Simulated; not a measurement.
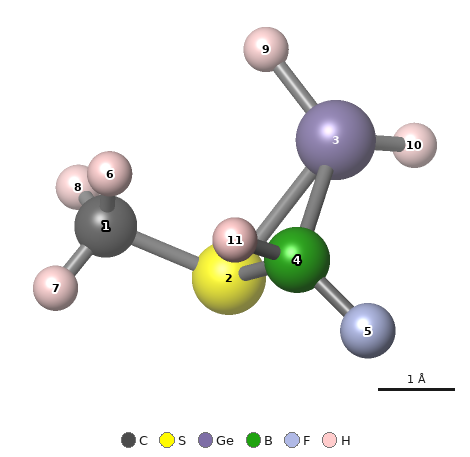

Figure 1. The input geometry (ball-and-stick view, seen at a tilt; atoms are numbered from 1 in the order of the input). Sticks mark near contacts.

**Molecular dynamics, with input and output: CH6BFGeS (part 1 of 2)**

System: CH6BFGeS.
Method: RKS r2SCAN/def2-SVP.

The geometry comes from this level: PBE0-D4/def2-TZVP. Figures and captions count atoms from 1; the log counts them from 0 in places.

### Output
```
Functional definition: r2SCAN
  name "r2SCAN"
  cite "Furness, Kaplan, Ning, Perdew & Sun, J. Phys. Chem. Lett. 11, 8208 (2020) doi:10.1021/acs.jpclett.0c02405"
  cite "Furness, Kaplan, Ning, Perdew & Sun, J. Phys. Chem. Lett. 11, 9248 (2020) doi:10.1021/acs.jpclett.0c03077"
  parent r2scan
  parameter k0 = 0.174
  parameter k1 = 0.065
  parameter a1 = 4.9479
  exchange = r2scan_x(k0 = k0, k1 = k1, a1 = a1)
  correlation = r2scan_c
1364 factors; their error is unknown
mean field evaluation 1: about -71860.4681 eV, gradient 4.9e1 eV
mean field evaluation 2: about -71854.0986 eV, gradient 7.1e1 eV
mean field evaluation 4: about -71866.0193 eV, gradient 4.2e0 eV
mean field evaluation 8: about -71866.0611 eV, gradient 8.0e-2 eV
mean field evaluation 16: about -71865.9848 eV, gradient 1.6e-4 eV
mean field -71865.98475295 eV, -2641.0262271570 hartree, gradient 5.5e-5 eV, S^2 0.000000; 0 other end points of the search recorded, 0 dependent functions left out
the calculation of the forces begins
reference -71865.98476327 eV, -2641.0262275363 hartree; 37, 37 occupied and 85, 85 virtual orbitals, 1364 factors
md step     0: t =     0.00 fs  T =   300.0 K  F+E_penalty+E_count = -71865.98475295 eV  E_kin = 0.349002 eV  conserved = -71865.63575096 eV  (29 SCF iters)
these checks for a lower state are left out or cut short: starts, cluster_reference, orbital_swaps, neighbouring_geometries, increment
1364 factors; their error is unknown
mean field -71865.98260603 eV, -2641.0261482589 hartree, gradient 1.1e-5 eV, S^2 0.000000; 0 other end points of the search recorded, 0 dependent functions left out
the calculation of the forces begins
reference -71865.98261636 eV, -2641.0261486386 hartree; 37, 37 occupied and 85, 85 virtual orbitals, 1364 factors
md step     1: t =     0.50 fs  T =   298.2 K  F+E_penalty+E_count = -71865.98260603 eV  E_kin = 0.346891 eV  conserved = -71865.63571517 eV  (31 SCF iters)
[... from here on the SCF iterations and repeated set-up lines of each step are left out, up to the last step ...]
md step     2: t =     1.00 fs  T =   286.3 K  F+E_penalty+E_count = -71865.96862843 eV  E_kin = 0.333069 eV  conserved = -71865.63555977 eV  (31 SCF iters)
md step     3: t =     1.50 fs  T =   266.3 K  F+E_penalty+E_count = -71865.94514865 eV  E_kin = 0.309819 eV  conserved = -71865.63533088 eV  (31 SCF iters)
md step     4: t =     2.00 fs  T =   241.2 K  F+E_penalty+E_count = -71865.91569144 eV  E_kin = 0.280616 eV  conserved = -71865.63507902 eV  (32 SCF iters)
md step     5: t =     2.50 fs  T =   214.3 K  F+E_penalty+E_count = -71865.88419674 eV  E_kin = 0.249361 eV  conserved = -71865.63484476 eV  (32 SCF iters)
md step     6: t =     3.00 fs  T =   188.9 K  F+E_penalty+E_count = -71865.85437560 eV  E_kin = 0.219736 eV  conserved = -71865.63465589 eV  (31 SCF iters)
md step     7: t =     3.50 fs  T =   167.4 K  F+E_penalty+E_count = -71865.82926719 eV  E_kin = 0.194770 eV  conserved = -71865.63452349 eV  (31 SCF iters)
md step     8: t =     4.00 fs  T =   151.8 K  F+E_penalty+E_count = -71865.81099621 eV  E_kin = 0.176580 eV  conserved = -71865.63445632 eV  (32 SCF iters)
md step     9: t =     4.50 fs  T =   142.9 K  F+E_penalty+E_count = -71865.80063986 eV  E_kin = 0.166240 eV  conserved = -71865.63445688 eV  (32 SCF iters)
md step    10: t =     5.00 fs  T =   140.8 K  F+E_penalty+E_count = -71865.79818704 eV  E_kin = 0.163741 eV  conserved = -71865.63452355 eV  (32 SCF iters)
md step    11: t =     5.50 fs  T =   144.4 K  F+E_penalty+E_count = -71865.80257069 eV  E_kin = 0.168024 eV  conserved = -71865.63464936 eV  (32 SCF iters)
md step    12: t =     6.00 fs  T =   152.2 K  F+E_penalty+E_count = -71865.81179283 eV  E_kin = 0.177105 eV  conserved = -71865.63482021 eV  (32 SCF iters)
md step    13: t =     6.50 fs  T =   161.9 K  F+E_penalty+E_count = -71865.82316178 eV  E_kin = 0.188318 eV  conserved = -71865.63501292 eV  (32 SCF iters)
md step    14: t =     7.00 fs  T =   170.8 K  F+E_penalty+E_count = -71865.83365448 eV  E_kin = 0.198665 eV  conserved = -71865.63520289 eV  (32 SCF iters)
md step    15: t =     7.50 fs  T =   176.4 K  F+E_penalty+E_count = -71865.84035490 eV  E_kin = 0.205260 eV  conserved = -71865.63535744 eV  (32 SCF iters)
md step    16: t =     8.00 fs  T =   176.9 K  F+E_penalty+E_count = -71865.84094773 eV  E_kin = 0.205817 eV  conserved = -71865.63544804 eV  (32 SCF iters)
md step    17: t =     8.50 fs  T =   171.1 K  F+E_penalty+E_count = -71865.83416646 eV  E_kin = 0.199090 eV  conserved = -71865.63545213 eV  (32 SCF iters)
md step    18: t =     9.00 fs  T =   159.2 K  F+E_penalty+E_count = -71865.82012273 eV  E_kin = 0.185195 eV  conserved = -71865.63536244 eV  (30 SCF iters)
md step    19: t =     9.50 fs  T =   142.4 K  F+E_penalty+E_count = -71865.80040312 eV  E_kin = 0.165706 eV  conserved = -71865.63519067 eV  (32 SCF iters)
md step    20: t =    10.00 fs  T =   123.3 K  F+E_penalty+E_count = -71865.77785663 eV  E_kin = 0.143434 eV  conserved = -71865.63497068 eV  (32 SCF iters)
md step    21: t =    10.50 fs  T =   104.8 K  F+E_penalty+E_count = -71865.75605080 eV  E_kin = 0.121900 eV  conserved = -71865.63475081 eV  (32 SCF iters)
md step    22: t =    11.00 fs  T =    89.9 K  F+E_penalty+E_count = -71865.73851139 eV  E_kin = 0.104579 eV  conserved = -71865.63458029 eV  (32 SCF iters)
md step    23: t =    11.50 fs  T =    80.9 K  F+E_penalty+E_count = -71865.72795608 eV  E_kin = 0.094155 eV  conserved = -71865.63449436 eV  (32 SCF iters)
md step    24: t =    12.00 fs  T =    79.1 K  F+E_penalty+E_count = -71865.72574234 eV  E_kin = 0.091975 eV  conserved = -71865.63450659 eV  (31 SCF iters)
md step    25: t =    12.50 fs  T =    84.1 K  F+E_penalty+E_count = -71865.73165574 eV  E_kin = 0.097837 eV  conserved = -71865.63460757 eV  (32 SCF iters)
md step    26: t =    13.00 fs  T =    94.7 K  F+E_penalty+E_count = -71865.74405541 eV  E_kin = 0.110133 eV  conserved = -71865.63477077 eV  (32 SCF iters)
md step    27: t =    13.50 fs  T =   108.5 K  F+E_penalty+E_count = -71865.76029956 eV  E_kin = 0.126261 eV  conserved = -71865.63495788 eV  (32 SCF iters)
md step    28: t =    14.00 fs  T =   123.1 K  F+E_penalty+E_count = -71865.77734534 eV  E_kin = 0.143221 eV  conserved = -71865.63512909 eV  (32 SCF iters)
md step    29: t =    14.50 fs  T =   136.0 K  F+E_penalty+E_count = -71865.79237963 eV  E_kin = 0.158233 eV  conserved = -71865.63525147 eV  (32 SCF iters)
md step    30: t =    15.00 fs  T =   145.5 K  F+E_penalty+E_count = -71865.80334188 eV  E_kin = 0.169254 eV  conserved = -71865.63530575 eV  (31 SCF iters)
md step    31: t =    15.50 fs  T =   150.7 K  F+E_penalty+E_count = -71865.80923227 eV  E_kin = 0.175284 eV  conserved = -71865.63528958 eV  (32 SCF iters)
md step    32: t =    16.00 fs  T =   151.6 K  F+E_penalty+E_count = -71865.81016063 eV  E_kin = 0.176418 eV  conserved = -71865.63521488 eV  (31 SCF iters)
md step    33: t =    16.50 fs  T =   149.3 K  F+E_penalty+E_count = -71865.80716810 eV  E_kin = 0.173672 eV  conserved = -71865.63510312 eV  (32 SCF iters)
md step    34: t =    17.00 fs  T =   145.0 K  F+E_penalty+E_count = -71865.80189394 eV  E_kin = 0.168656 eV  conserved = -71865.63498071 eV  (32 SCF iters)
md step    35: t =    17.50 fs  T =   140.3 K  F+E_penalty+E_count = -71865.79616736 eV  E_kin = 0.163174 eV  conserved = -71865.63487248 eV  (32 SCF iters)
md step    36: t =    18.00 fs  T =   136.5 K  F+E_penalty+E_count = -71865.79160661 eV  E_kin = 0.158821 eV  conserved = -71865.63480044 eV  (32 SCF iters)
md step    37: t =    18.50 fs  T =   134.7 K  F+E_penalty+E_count = -71865.78928108 eV  E_kin = 0.156657 eV  conserved = -71865.63477768 eV  (30 SCF iters)
md step    38: t =    19.00 fs  T =   135.0 K  F+E_penalty+E_count = -71865.78951005 eV  E_kin = 0.156999 eV  conserved = -71865.63480605 eV  (32 SCF iters)
md step    39: t =    19.50 fs  T =   137.0 K  F+E_penalty+E_count = -71865.79185434 eV  E_kin = 0.159427 eV  conserved = -71865.63487024 eV  (32 SCF iters)
md step    40: t =    20.00 fs  T =   140.1 K  F+E_penalty+E_count = -71865.79534922 eV  E_kin = 0.163006 eV  conserved = -71865.63494093 eV  (32 SCF iters)
md step    41: t =    20.50 fs  T =   143.3 K  F+E_penalty+E_count = -71865.79894387 eV  E_kin = 0.166719 eV  conserved = -71865.63498522 eV  (32 SCF iters)
md step    42: t =    21.00 fs  T =   146.1 K  F+E_penalty+E_count = -71865.80201258 eV  E_kin = 0.169966 eV  conserved = -71865.63497738 eV  (31 SCF iters)
md step    43: t =    21.50 fs  T =   148.7 K  F+E_penalty+E_count = -71865.80473668 eV  E_kin = 0.172933 eV  conserved = -71865.63491331 eV  (32 SCF iters)
md step    44: t =    22.00 fs  T =   151.8 K  F+E_penalty+E_count = -71865.80814548 eV  E_kin = 0.176625 eV  conserved = -71865.63481730 eV  (32 SCF iters)
md step    45: t =    22.50 fs  T =   156.9 K  F+E_penalty+E_count = -71865.81371768 eV  E_kin = 0.182471 eV  conserved = -71865.63473933 eV  (32 SCF iters)
md step    46: t =    23.00 fs  T =   164.7 K  F+E_penalty+E_count = -71865.82262907 eV  E_kin = 0.191598 eV  conserved = -71865.63473335 eV  (32 SCF iters)
md step    47: t =    23.50 fs  T =   175.4 K  F+E_penalty+E_count = -71865.83495021 eV  E_kin = 0.204049 eV  conserved = -71865.63482958 eV  (32 SCF iters)
md step    48: t =    24.00 fs  T =   187.7 K  F+E_penalty+E_count = -71865.84918621 eV  E_kin = 0.218342 eV  conserved = -71865.63501851 eV  (32 SCF iters)
md step    49: t =    24.50 fs  T =   199.1 K  F+E_penalty+E_count = -71865.86243403 eV  E_kin = 0.231627 eV  conserved = -71865.63524768 eV  (32 SCF iters)
these checks for a lower state are left out or cut short: starts, cluster_reference, orbital_swaps, neighbouring_geometries, increment
1364 factors; their error is unknown
mean field -71865.87118022 eV, -2641.0220534360 hartree, gradient 1.2e-5 eV, S^2 0.000000; 0 other end points of the search recorded, 0 dependent functions left out
the calculation of the forces begins
reference -71865.87119058 eV, -2641.0220538168 hartree; 37, 37 occupied and 85, 85 virtual orbitals, 1364 factors
1364 factors; their error is unknown
mean field evaluation 416: about -71865.9475 eV, gradient 2.7e-1 eV
mean field -71865.87118022 eV, -2641.0220534360 hartree, gradient 1.2e-5 eV, S^2 0.000000; 1 other end points of the search recorded, 0 dependent functions left out
the calculation of the forces begins
reference -71865.87119058 eV, -2641.0220538168 hartree; 37, 37 occupied and 85, 85 virtual orbitals, 1364 factors
md step    50: t =    25.00 fs  T =   206.7 K  F+E_penalty+E_count = -71865.87118022 eV  E_kin = 0.240463 eV  conserved = -71865.63544218 eV  (30 SCF iters)
```

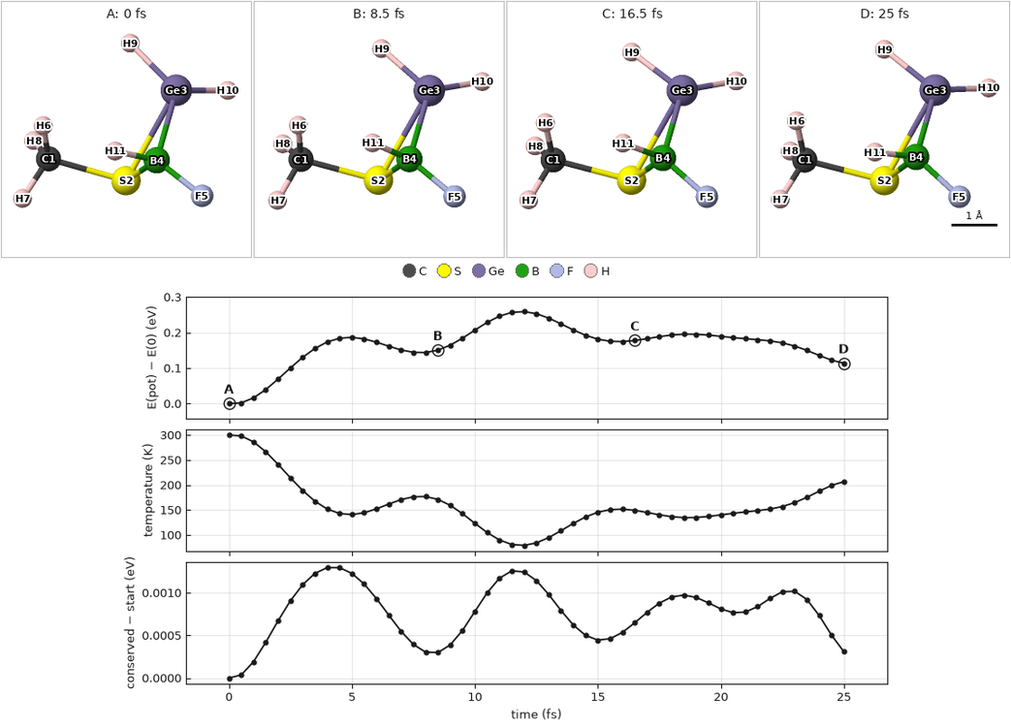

Figure 2. Frames of the molecular dynamics (ball-and-stick, seen at a tilt) above the curves, on which the letters mark them. The trajectory kept here has 51 frames over 25 fs. The temperature starts at 300 K, ranges from 79 to 300 K and averages 146 K over the second half. The potential energy ends 0.114 eV above its first value. The conserved quantity stays within 0.0013 eV. After an unweighted best fit of the last frame on the first, the root-mean-square displacement is 0.12 Å, and H6 has moved furthest (0.21 Å).

```
Total energy: -71865.87119058 eV, -2641.0220538168 hartree
Atom 0 at    -1.046687     0.879902     1.037544 Å, force     0.756002     0.396647     0.542702 eV/Å
Atom 1 at     0.389038     1.082663    -0.105219 Å, force    -0.467551    -0.081611     0.082704 eV/Å
Atom 2 at     1.377493    -1.081604    -0.142371 Å, force    -0.374604    -0.023604    -0.030911 eV/Å
Atom 3 at    -0.003754    -0.395833    -1.533210 Å, force     0.691700     0.917925     0.074132 eV/Å
Atom 4 at     0.457602     0.090064    -2.701779 Å, force     0.205842    -0.298225    -0.474506 eV/Å
Atom 5 at    -1.396262    -0.158907     1.130225 Å, force     0.107994     0.046466    -0.129812 eV/Å
Atom 6 at    -1.853838     1.533154     0.686064 Å, force    -0.069929    -0.029627    -0.150229 eV/Å
Atom 7 at    -0.689677     1.259764     2.022003 Å, force    -0.309790    -0.302400    -0.310739 eV/Å
Atom 8 at     0.883511    -1.475788     1.255904 Å, force     0.171244    -0.251199     0.112865 eV/Å
Atom 9 at     2.890891    -0.832980    -0.158460 Å, force     0.062467     0.063057     0.095113 eV/Å
Atom 10 at    -1.134533    -0.706460    -1.442653 Å, force    -0.773375    -0.437431     0.188680 eV/Å
Dipole moment:    -0.141301    -0.100232     0.579759 e Å
```

### Trajectory as extended XYZ (Å, eV, eV/Å), 19 of the 51 frames kept, from step=0 to step=50
```
11
Properties=species:S:1:pos:R:3:forces:R:3 step=0 time_fs=0.0 energy=-71865.98475 temperature=300.0
C    -1.0087    0.8400    1.0174    0.0363  -0.0076  -0.0029
S     0.3888    1.0846   -0.1013    0.2068   0.3491  -0.0648
Ge    1.3702   -1.0756   -0.1349    0.1007  -0.2796  -0.0761
B    -0.0033   -0.2981   -1.5122    0.1767  -0.0242  -0.1064
F     0.4528    0.0478   -2.7361    0.0481   0.0281  -0.0667
H    -1.4119   -0.1655    0.9071   -0.1434  -0.3016  -0.0177
H    -1.7781    1.5688    0.7634   -0.2334   0.2179  -0.0696
H    -0.6717    0.9940    2.0414    0.0817   0.0553   0.3124
H     0.9791   -1.6161    1.2563    0.0074   0.0381   0.0295
H     2.8754   -0.7439   -0.1060   -0.0032   0.0302   0.0281
H    -1.1272   -0.6930   -1.3747   -0.2777  -0.1057   0.0341
11
Properties=species:S:1:pos:R:3:forces:R:3 step=3 time_fs=1.5 energy=-71865.94515 temperature=266.3
C    -1.0080    0.8442    1.0178    0.3080   0.0072   0.4911
S     0.3879    1.0823   -0.0998    0.2835   0.4123  -0.1595
Ge    1.3693   -1.0747   -0.1367    0.6688  -0.4512   0.5576
B    -0.0017   -0.3030   -1.5129   -0.5673  -0.3028  -0.0142
F     0.4538    0.0515   -2.7341    0.0038   0.0014  -0.0303
H    -1.3926   -0.1654    0.8933   -0.2291  -0.3183   0.0925
H    -1.7696    1.5674    0.7439   -0.3830   0.2887  -0.0837
H    -0.6827    1.0152    2.0616   -0.0687  -0.0811  -0.2642
H     0.9808   -1.5915    1.3069    0.1113   0.1860  -0.5151
H     2.9247   -0.7797   -0.0952   -0.6087  -0.0217  -0.0048
H    -1.1461   -0.7545   -1.3736    0.4814   0.2795  -0.0694
11
Properties=species:S:1:pos:R:3:forces:R:3 step=6 time_fs=3.0 energy=-71865.85438 temperature=188.9
C    -1.0068    0.8484    1.0191    0.1448  -0.0150   0.6345
S     0.3871    1.0803   -0.0984    0.3452   0.4651  -0.2434
Ge    1.3687   -1.0740   -0.1384    1.0535  -0.5811   0.9996
B    -0.0012   -0.3084   -1.5138   -0.9758  -0.4936   0.0299
F     0.4547    0.0551   -2.7321   -0.0403  -0.0295   0.0104
H    -1.3781   -0.1717    0.8814   -0.2161  -0.0764   0.2211
H    -1.7690    1.5718    0.7228   -0.2632   0.1085   0.0035
H    -0.6950    1.0348    2.0766   -0.1378  -0.1808  -0.6154
H     0.9848   -1.5630    1.3467    0.1566   0.2415  -0.8666
H     2.9612   -0.8159   -0.0846   -0.9789  -0.0137  -0.0424
H    -1.1551   -0.8101   -1.3739    0.9121   0.5750  -0.1312
11
Properties=species:S:1:pos:R:3:forces:R:3 step=8 time_fs=4.0 energy=-71865.81100 temperature=151.8
C    -1.0058    0.8512    1.0205   -0.1365  -0.0460   0.4676
S     0.3868    1.0791   -0.0975    0.3737   0.4916  -0.2924
Ge    1.3684   -1.0736   -0.1393    1.1929  -0.6361   1.1658
B    -0.0019   -0.3126   -1.5143   -1.0206  -0.5379   0.0288
F     0.4553    0.0575   -2.7308   -0.0678  -0.0511   0.0396
H    -1.3710   -0.1772    0.8760   -0.1823   0.1396   0.3009
H    -1.7720    1.5762    0.7087   -0.0912  -0.0897   0.1002
H    -0.7048    1.0458    2.0796   -0.1137  -0.2016  -0.6236
H     0.9893   -1.5412    1.3633    0.1530   0.2296  -0.9754
H     2.9743   -0.8402   -0.0779   -1.0825   0.0174  -0.0675
H    -1.1508   -0.8407   -1.3756    0.9751   0.6843  -0.1441
```

Timing: the run behind this (11 atoms in its input) took 66 s (wall time) on 4 threads of Intel Xeon 6975P-C. Command: `dft run in.yaml --threads 4 --pin off --events-out ev --progress --plain --max-ram 10444MiB`. The host was shared, so the time is rough. The program was a development build.
